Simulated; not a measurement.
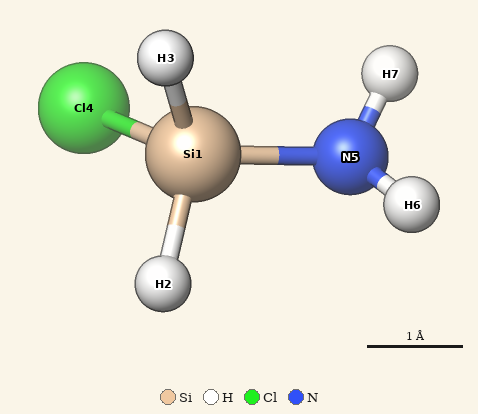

Figure 1. The starting structure (ball-and-stick view, seen at a tilt; atoms are numbered from 1 in the order of the input). Bond lengths as drawn: Cl–Si 2.04 Å, H–N 1.01 Å, H–Si 1.48 Å and N–Si 1.73 Å.

# Run report: SiNH₄Cl, geometry relaxation

The run: geometry relaxation of SiNH₄Cl. Method and program: RKS PBE0-D4/def2-TZVP.

Figures and captions count atoms from 1; the log counts them from 0 in places.

**Input**
```yaml
crystal:
  periodic: [false, false, false]
  atoms:
    - {symbol: Si, position_ang: [-1.013187, 0.620355, -0.150551]}
    - {symbol: H, position_ang: [-1.654637, -0.266570, -1.143327]}
    - {symbol: H, position_ang: [-2.022049, 1.290854, 0.702752]}
    - {symbol: Cl, position_ang: [0.033250, 2.105052, -1.083355]}
    - {symbol: N, position_ang: [0.121636, -0.355054, 0.725609]}
    - {symbol: H, position_ang: [-0.193932, -1.280000, 0.988493]}
    - {symbol: H, position_ang: [0.604152, 0.072799, 1.505018]}
basis:
  gaussian: {orbitals: def2-TZVP}
hamiltonian: {xc: pbe0, dispersion: d4}
relax: {f_tol: 0.005, max_steps: 200}
```

Command:
```bash
dft run in.yaml --threads 8 --pin off --events-out ev --progress --plain --max-ram 19148MiB
```

**Output**
```
Functional definition: PBE0
  name "PBE0"
  cite "Adamo & Barone, J. Chem. Phys. 110, 6158 (1999) doi:10.1063/1.478522"
  cite "Perdew, Burke & Ernzerhof, Phys. Rev. Lett. 77, 3865 (1996) doi:10.1103/PhysRevLett.77.3865"
  parent pbe
  parameter a = 0.25
  parameter kappa = 0.804
  parameter beta = 0.06672455060314922
  exchange = (1 - a)*pbe_x(kappa = kappa, mu = beta*pi^2/3) + a*exact_x
  correlation = pbe_c(beta = beta)
867 factors; their error is unknown
mean field evaluation 1: about -21943.7675 eV, gradient 5.6e1 eV
mean field evaluation 2: about -21935.5682 eV, gradient 7.9e1 eV
mean field evaluation 4: about -21949.5602 eV, gradient 2.1e0 eV
mean field evaluation 8: about -21949.6411 eV, gradient 4.4e-2 eV
mean field -21949.64111522 eV, -806.6344329833 hartree, gradient 3.9e-5 eV, S^2 0.000000; 0 other end points of the search recorded, 0 dependent functions left out
the calculation of the forces begins
reference -21949.64114289 eV, -806.6344340002 hartree; 21, 21 occupied and 108, 108 virtual orbitals, 867 factors
relax step   1: F+E_penalty+E_count = -21949.74991026 eV  Δ(F+E_penalty+E_count) = +0.000e0 eV  max|allowed force component| = 5.439e-1 eV/Å  Δτ_max = 0.0000 Å  (24 SCF iters, accepted)
these checks for a lower state are left out or cut short: starts, cluster_reference, orbital_swaps, neighbouring_geometries, increment
867 factors; their error is unknown
mean field evaluation 16: about -21949.5738 eV, gradient 1.8e0 eV
mean field -21949.65519245 eV, -806.6349503117 hartree, gradient 9.3e-6 eV, S^2 0.000000; 0 other end points of the search recorded, 0 dependent functions left out
the calculation of the forces begins
reference -21949.65522011 eV, -806.6349513283 hartree; 21, 21 occupied and 108, 108 virtual orbitals, 867 factors
relax step   2: F+E_penalty+E_count = -21949.76379185 eV  Δ(F+E_penalty+E_count) = -1.388e-2 eV  max|allowed force component| = 3.596e-1 eV/Å  Δτ_max = 0.0357 Å  (29 SCF iters, accepted)
these checks for a lower state are left out or cut short: starts, cluster_reference, orbital_swaps, neighbouring_geometries, increment
867 factors; their error is unknown
mean field -21949.66454720 eV, -806.6352940927 hartree, gradient 9.3e-6 eV, S^2 0.000000; 0 other end points of the search recorded, 0 dependent functions left out
the calculation of the forces begins
reference -21949.66457481 eV, -806.6352951071 hartree; 21, 21 occupied and 108, 108 virtual orbitals, 867 factors
relax step   3: F+E_penalty+E_count = -21949.77329390 eV  Δ(F+E_penalty+E_count) = -9.502e-3 eV  max|allowed force component| = 1.948e-1 eV/Å  Δτ_max = 0.0536 Å  (29 SCF iters, accepted)
these checks for a lower state are left out or cut short: starts, cluster_reference, orbital_swaps, neighbouring_geometries, increment
867 factors; their error is unknown
mean field evaluation 32: about -21949.6768 eV, gradient 3.0e-1 eV
mean field -21949.67722262 eV, -806.6357599058 hartree, gradient 9.5e-6 eV, S^2 0.000000; 0 other end points of the search recorded, 0 dependent functions left out
the calculation of the forces begins
reference -21949.67725035 eV, -806.6357609248 hartree; 21, 21 occupied and 108, 108 virtual orbitals, 867 factors
relax step   4: F+E_penalty+E_count = -21949.78571168 eV  Δ(F+E_penalty+E_count) = -1.242e-2 eV  max|allowed force component| = 3.013e-1 eV/Å  Δτ_max = 0.1264 Å  (27 SCF iters, accepted)
these checks for a lower state are left out or cut short: starts, cluster_reference, orbital_swaps, neighbouring_geometries, increment
867 factors; their error is unknown
mean field -21949.68270853 eV, -806.6359615091 hartree, gradient 9.6e-6 eV, S^2 0.000000; 0 other end points of the search recorded, 0 dependent functions left out
the calculation of the forces begins
reference -21949.68273620 eV, -806.6359625261 hartree; 21, 21 occupied and 108, 108 virtual orbitals, 867 factors
relax step   5: F+E_penalty+E_count = -21949.79144963 eV  Δ(F+E_penalty+E_count) = -5.738e-3 eV  max|allowed force component| = 5.616e-1 eV/Å  Δτ_max = 0.2000 Å  (27 SCF iters, accepted)
these checks for a lower state are left out or cut short: starts, cluster_reference, orbital_swaps, neighbouring_geometries, increment
867 factors; their error is unknown
mean field -21949.73958091 eV, -806.6380515307 hartree, gradient 8.6e-6 eV, S^2 0.000000; 0 other end points of the search recorded, 0 dependent functions left out
the calculation of the forces begins
reference -21949.73960896 eV, -806.6380525614 hartree; 21, 21 occupied and 108, 108 virtual orbitals, 867 factors
relax step   6: F+E_penalty+E_count = -21949.84792762 eV  Δ(F+E_penalty+E_count) = -5.648e-2 eV  max|allowed force component| = 3.623e-1 eV/Å  Δτ_max = 0.2000 Å  (34 SCF iters, accepted)
these checks for a lower state are left out or cut short: starts, cluster_reference, orbital_swaps, neighbouring_geometries, increment
867 factors; their error is unknown
mean field -21949.75535536 eV, -806.6386312309 hartree, gradient 2.0e-5 eV, S^2 0.000000; 0 other end points of the search recorded, 0 dependent functions left out
the calculation of the forces begins
reference -21949.75538336 eV, -806.6386322600 hartree; 21, 21 occupied and 108, 108 virtual orbitals, 867 factors
relax step   7: F+E_penalty+E_count = -21949.86335933 eV  Δ(F+E_penalty+E_count) = -1.543e-2 eV  max|allowed force component| = 6.782e-2 eV/Å  Δτ_max = 0.1356 Å  (26 SCF iters, accepted)
these checks for a lower state are left out or cut short: starts, cluster_reference, orbital_swaps, neighbouring_geometries, increment
867 factors; their error is unknown
mean field evaluation 64: about -21949.7556 eV, gradient 9.5e-6 eV
mean field -21949.75559868 eV, -806.6386401729 hartree, gradient 9.5e-6 eV, S^2 0.000000; 0 other end points of the search recorded, 0 dependent functions left out
the calculation of the forces begins
reference -21949.75562669 eV, -806.6386412019 hartree; 21, 21 occupied and 108, 108 virtual orbitals, 867 factors
relax step   8: F+E_penalty+E_count = -21949.86357240 eV  Δ(F+E_penalty+E_count) = -2.131e-4 eV  max|allowed force component| = 7.384e-2 eV/Å  Δτ_max = 0.0437 Å  (28 SCF iters, accepted)
these checks for a lower state are left out or cut short: starts, cluster_reference, orbital_swaps, neighbouring_geometries, increment
867 factors; their error is unknown
mean field -21949.75641511 eV, -806.6386701761 hartree, gradient 9.4e-6 eV, S^2 0.000000; 0 other end points of the search recorded, 0 dependent functions left out
the calculation of the forces begins
reference -21949.75644310 eV, -806.6386712046 hartree; 21, 21 occupied and 108, 108 virtual orbitals, 867 factors
relax step   9: F+E_penalty+E_count = -21949.86441444 eV  Δ(F+E_penalty+E_count) = -8.420e-4 eV  max|allowed force component| = 5.509e-3 eV/Å  Δτ_max = 0.0129 Å  (30 SCF iters, accepted)
these checks for a lower state are left out or cut short: starts, cluster_reference, orbital_swaps, neighbouring_geometries, increment
867 factors; their error is unknown
mean field -21949.75644470 eV, -806.6386712634 hartree, gradient 1.1e-5 eV, S^2 0.000000; 0 other end points of the search recorded, 0 dependent functions left out
the calculation of the forces begins
reference -21949.75647269 eV, -806.6386722919 hartree; 21, 21 occupied and 108, 108 virtual orbitals, 867 factors
relax step  10: F+E_penalty+E_count = -21949.86441793 eV  Δ(F+E_penalty+E_count) = -3.492e-6 eV  max|allowed force component| = 5.689e-3 eV/Å  Δτ_max = 0.0031 Å  (21 SCF iters, accepted)
these checks for a lower state are left out or cut short: starts, cluster_reference, orbital_swaps, neighbouring_geometries, increment
867 factors; their error is unknown
mean field -21949.75643814 eV, -806.6386710223 hartree, gradient 1.3e-5 eV, S^2 0.000000; 0 other end points of the search recorded, 0 dependent functions left out
the calculation of the forces begins
reference -21949.75646613 eV, -806.6386720508 hartree; 21, 21 occupied and 108, 108 virtual orbitals, 867 factors
relax step  11: F+E_penalty+E_count = -21949.86442673 eV  Δ(F+E_penalty+E_count) = -8.793e-6 eV  max|allowed force component| = 7.033e-4 eV/Å  Δτ_max = 0.0020 Å  (20 SCF iters, accepted)
867 factors; their error is unknown
mean field evaluation 96: about -21949.7564 eV, gradient 3.0e-2 eV
```

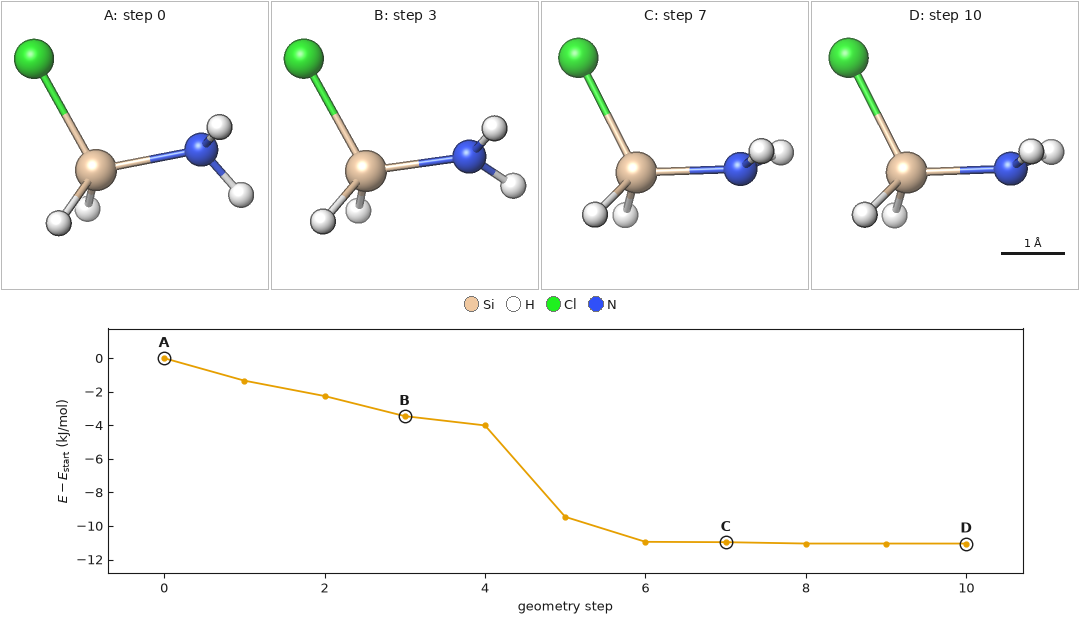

Figure 2. Frames of the relaxation (ball-and-stick view, seen at a tilt) above the curves, on which the letters mark them (the first geometry is step 0 here and step 1 in the log).

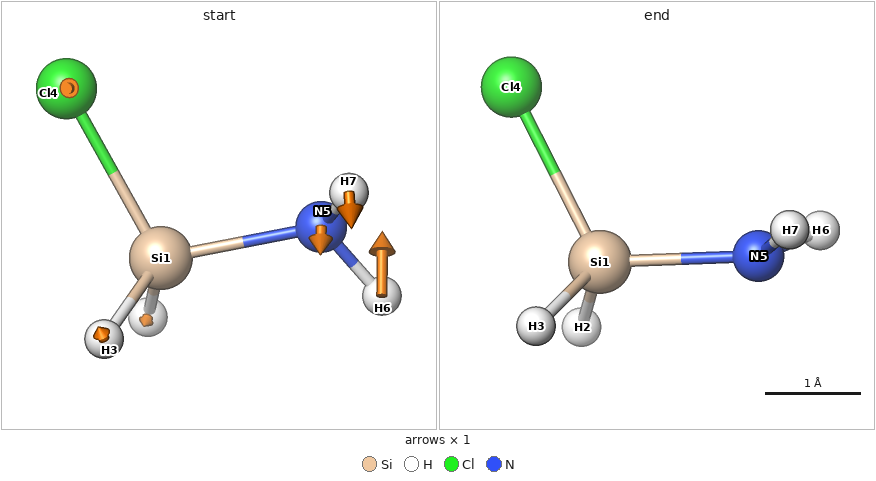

Figure 3. Before (left) and after (right) the relaxation, at one scale (ball-and-stick view, seen at a tilt). The orange arrows give the displacements, at true length. The largest move after the best rigid fit is that of H6, 0.74 Å. Largest moves by element: H 0.74 Å, N 0.34 Å, Cl 0.24 Å, Si 0.05 Å. Among the contacts that change: Si1–N5 1.734 → 1.701 Å, Si1–Cl4 2.042 → 2.072 Å, N5–H6 1.012 → 1.007 Å. Among the angles that change: Cl4–Si1–N5 107.7° → 115.3°, H3–Si1–N5 114.2° → 108.4°, H2–Si1–Cl4 110.6° → 105.8°. After 10 geometry steps the energy has fallen by 11.0 kJ/mol. Largest force component: 0.54 eV/Å at the start, 0.0007 eV/Å at the end. (Atoms are counted from 1 in the order of the input.)

```
mean field -21949.75643814 eV, -806.6386710223 hartree, gradient 1.3e-5 eV, S^2 0.000000; 1 other end points of the search recorded, 0 dependent functions left out
the calculation of the forces begins
reference -21949.75646613 eV, -806.6386720508 hartree; 21, 21 occupied and 108, 108 virtual orbitals, 867 factors
Total energy: -21949.86445471 eV, -806.6426405583 hartree
Atom 0 at    -1.042084     0.614676    -0.102255 Å, force    -0.000037     0.000188    -0.000142 eV/Å
Atom 1 at    -1.785022    -0.236716    -1.055116 Å, force     0.000231     0.000169     0.000043 eV/Å
Atom 2 at    -1.918973     1.467671     0.727343 Å, force     0.000292     0.000007    -0.000151 eV/Å
Atom 3 at     0.075931     1.916412    -1.262909 Å, force    -0.000393    -0.000703     0.000650 eV/Å
Atom 4 at    -0.141583    -0.393802     0.929649 Å, force    -0.000518     0.000131    -0.000271 eV/Å
Atom 5 at     0.388374    -1.163959     0.554191 Å, force     0.000281    -0.000044    -0.000173 eV/Å
Atom 6 at     0.298590    -0.016846     1.753736 Å, force     0.000143     0.000252     0.000043 eV/Å
Dipole moment:     0.105231    -0.290474     0.285589 e Å
```

**Trajectory as extended XYZ (Å, eV, eV/Å), 11 frames, from step=1 to step=11**
```
7
Properties=species:S:1:pos:R:3:forces:R:3 step=1 energy=-21949.74991
Si   -1.0132    0.6204   -0.1506    0.4414  -0.5439   0.4755
H    -1.6546   -0.2666   -1.1433   -0.0587   0.0263  -0.0465
H    -2.0220    1.2909    0.7028   -0.0709   0.0984  -0.0723
Cl    0.0333    2.1051   -1.0834    0.0312   0.1620  -0.1057
N     0.1216   -0.3551    0.7256   -0.4204   0.2403  -0.0682
H    -0.1939   -1.2800    0.9885    0.0762   0.0477  -0.0875
H     0.6042    0.0728    1.5050    0.0011  -0.0307  -0.0953
7
Properties=species:S:1:pos:R:3:forces:R:3 step=2 energy=-21949.76379
Si   -1.0051    0.6123   -0.1374    0.2254  -0.2181   0.1963
H    -1.6596   -0.2607   -1.1367   -0.0003  -0.0176   0.0021
H    -2.0257    1.3169    0.6787    0.0035   0.0003  -0.0011
Cl    0.0165    2.1135   -1.0939    0.0333   0.0145  -0.0220
N     0.1192   -0.3585    0.7395   -0.3596   0.2051  -0.0433
H    -0.1742   -1.2972    0.9744    0.0767   0.0491  -0.0765
H     0.6040    0.0611    1.5202    0.0210  -0.0333  -0.0553
7
Properties=species:S:1:pos:R:3:forces:R:3 step=3 energy=-21949.77329
Si   -1.0033    0.6101   -0.1245   -0.0905   0.1427  -0.1520
H    -1.6622   -0.2676   -1.1189    0.0146  -0.0160   0.0188
H    -2.0272    1.3358    0.6723    0.0457  -0.0260   0.0076
Cl    0.0213    2.1045   -1.1039   -0.0120  -0.0369   0.0162
N     0.1031   -0.3447    0.7508   -0.1132  -0.1586   0.1948
H    -0.1449   -1.3093    0.9311    0.1157   0.1475  -0.0632
H     0.5886    0.0587    1.5377    0.0396  -0.0527  -0.0221
7
Properties=species:S:1:pos:R:3:forces:R:3 step=4 energy=-21949.78571
Si   -1.0259    0.6274   -0.1261    0.1978  -0.0698   0.2111
H    -1.6728   -0.2710   -1.1025    0.0071  -0.0751  -0.0441
H    -2.0448    1.3652    0.6431   -0.0814   0.1291   0.0446
Cl    0.0330    2.0854   -1.1215    0.0043   0.0095  -0.0385
N     0.0122   -0.3185    0.8347    0.0961   0.1418   0.1368
H    -0.0541   -1.3154    0.8558   -0.0521  -0.3013  -0.1550
H     0.6276    0.0143    1.5611   -0.1719   0.1657  -0.1549
7
Properties=species:S:1:pos:R:3:forces:R:3 step=5 energy=-21949.79145
Si   -1.0263    0.6338   -0.0886   -0.1299  -0.1343  -0.3109
H    -1.6731   -0.2972   -1.0473   -0.0555   0.1143   0.0351
H    -2.0207    1.4489    0.6654    0.1653  -0.1532   0.0145
Cl    0.0394    2.0317   -1.1643    0.0125   0.1059  -0.0650
N     0.0047   -0.3332    0.8425   -0.5291  -0.1328  -0.3571
H     0.0740   -1.3293    0.7029    0.0992   0.2415   0.1217
H     0.4771    0.0327    1.6340    0.4374  -0.0414   0.5616
7
Properties=species:S:1:pos:R:3:forces:R:3 step=6 energy=-21949.84793
Si   -1.0450    0.6119   -0.1010   -0.0758   0.2254  -0.1099
H    -1.7445   -0.2678   -1.0643    0.0325  -0.0004   0.0240
H    -1.9753    1.4589    0.6776    0.0022  -0.0512   0.0266
Cl    0.0695    1.9770   -1.1867    0.0012   0.0007  -0.0888
N    -0.1113   -0.3580    0.9206    0.1889  -0.3623   0.2264
H     0.2421   -1.2563    0.6231   -0.0561   0.1913  -0.0117
H     0.4397    0.0217    1.6754   -0.0927  -0.0036  -0.0666
7
Properties=species:S:1:pos:R:3:forces:R:3 step=7 energy=-21949.86336
Si   -1.0416    0.6159   -0.0998    0.0123  -0.0015  -0.0070
H    -1.7697   -0.2450   -1.0555    0.0039  -0.0073  -0.0021
H    -1.9380    1.4647    0.7123    0.0083   0.0021   0.0189
Cl    0.0749    1.9334   -1.2446   -0.0035  -0.0096  -0.0029
N    -0.1367   -0.3876    0.9339   -0.0678   0.0322  -0.0280
H     0.3459   -1.1908    0.5654    0.0322  -0.0005   0.0039
H     0.3404   -0.0031    1.7329    0.0145  -0.0154   0.0171
7
Properties=species:S:1:pos:R:3:forces:R:3 step=8 energy=-21949.86357
Si   -1.0431    0.6172   -0.1054    0.0008   0.0002   0.0738
H    -1.7744   -0.2472   -1.0556   -0.0220   0.0308  -0.0048
H    -1.9152    1.4686    0.7333   -0.0134  -0.0073  -0.0515
Cl    0.0742    1.9207   -1.2630    0.0010   0.0039  -0.0105
N    -0.1475   -0.3906    0.9310    0.0711  -0.0501   0.0032
H     0.3775   -1.1635    0.5529   -0.0113   0.0039   0.0040
H     0.3037   -0.0178    1.7515   -0.0262   0.0187  -0.0142
7
Properties=species:S:1:pos:R:3:forces:R:3 step=9 energy=-21949.86441
Si   -1.0425    0.6152   -0.1015    0.0033  -0.0032  -0.0050
H    -1.7833   -0.2379   -1.0542   -0.0040   0.0012  -0.0028
H    -1.9208    1.4681    0.7264    0.0003   0.0014   0.0015
Cl    0.0766    1.9163   -1.2618   -0.0016   0.0021   0.0003
N    -0.1419   -0.3933    0.9300    0.0010   0.0003   0.0055
H     0.3860   -1.1641    0.5530    0.0018  -0.0012   0.0019
H     0.3011   -0.0167    1.7528   -0.0007  -0.0007  -0.0014
7
Properties=species:S:1:pos:R:3:forces:R:3 step=10 energy=-21949.86442
Si   -1.0418    0.6147   -0.1022    0.0019   0.0015  -0.0015
H    -1.7841   -0.2366   -1.0555   -0.0018  -0.0024   0.0007
H    -1.9185    1.4681    0.7269   -0.0016  -0.0011   0.0024
Cl    0.0744    1.9174   -1.2636    0.0028  -0.0020   0.0020
N    -0.1414   -0.3938    0.9298    0.0057  -0.0008   0.0011
H     0.3877   -1.1650    0.5549   -0.0035   0.0050   0.0003
H     0.2989   -0.0175    1.7542   -0.0035  -0.0003  -0.0052
7
Properties=species:S:1:pos:R:3:forces:R:3 step=11 energy=-21949.86443
Si   -1.0421    0.6147   -0.1023    0.0000   0.0002  -0.0001
H    -1.7850   -0.2367   -1.0551    0.0002   0.0002   0.0000
H    -1.9190    1.4677    0.7273    0.0003   0.0000  -0.0002
Cl    0.0759    1.9164   -1.2629   -0.0004  -0.0007   0.0006
N    -0.1416   -0.3938    0.9296   -0.0005   0.0001  -0.0003
H     0.3884   -1.1640    0.5542    0.0003   0.0000  -0.0002
H     0.2986   -0.0168    1.7537    0.0001   0.0003   0.0000
```

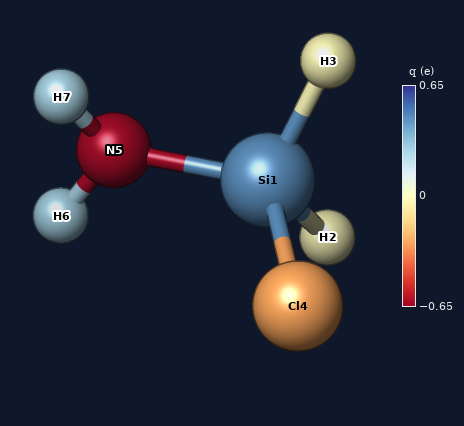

Figure 4. Mulliken charges, as the colour of each atom (ball-and-stick view, seen at a tilt; atoms are numbered from 1 in the order of the input; Mulliken charges depend strongly on the basis). By element: Si +0.44, H −0.02 to +0.25, Cl −0.27 and N −0.62 e.

**Key numbers**

```json
{"quantity": "outcome", "value": "converged"}
{"quantity": "total energy", "value": "−21949.8645 eV"}
{"quantity": "mean-field energy", "value": "−21949.7565 eV"}
{"quantity": "dispersion energy", "value": "−0.1080 eV"}
{"quantity": "SCF solution under orbital rotations", "value": "stable"}
{"quantity": "largest force (length of the vector) at the end", "value": "0.001 eV/Å"}
{"quantity": "dipole moment", "value": "2.02 D"}
{"quantity": "hardware", "value": "8 threads of Intel Xeon, 31 GiB of memory available, shared host"}
{"quantity": "wall time", "value": "4.4 s (CPU time 26 s)"}
{"quantity": "peak memory", "value": "0.54 GiB"}
```
